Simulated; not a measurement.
# The crystal structure of NiF₃

NiF₃, trigonal, space group R3̄ (No. 148); a = 4.791 Å and c = 12.891 Å. Cell and atoms were relaxed with PBEsol.

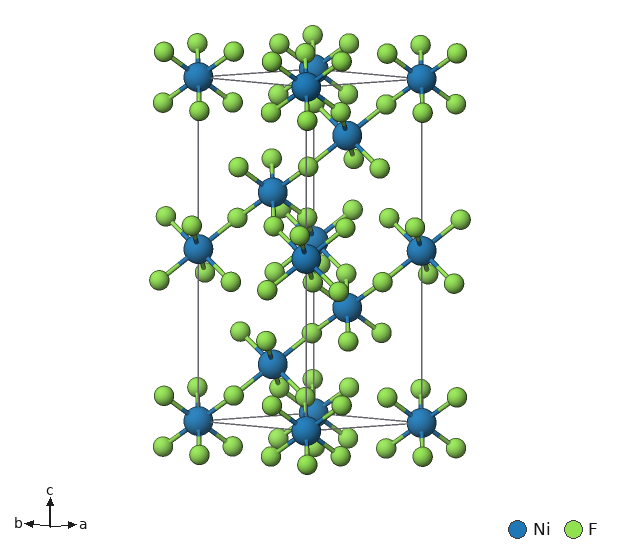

Thin lines mark the conventional cell. Atoms beyond the cell are drawn where they complete the neighbours of those inside.

**By how many F atoms is Ni surrounded, and in which shape?** Six F, at the corners of a regular octahedron, 1.83–1.90 Å away.

**And seen from F: to which atoms is it bound?** To two Ni.

**Which formula do these two numbers give?** Each Ni has 6 bonds to F and each F has 2 to Ni, so there are 6/2 = 3 F for each Ni: NiF₃.

The structure is taken as given: this run doesn't tell whether it is the form that the compound takes at room conditions.

Cost of the run (cell relaxation, PBEsol, spin-polarised, NiF3, 8 atoms, k-mesh 10×10×10, cutoff 420 eV): 6.2 min of wall time on 4 threads of Arm Neoverse V2, shared host.
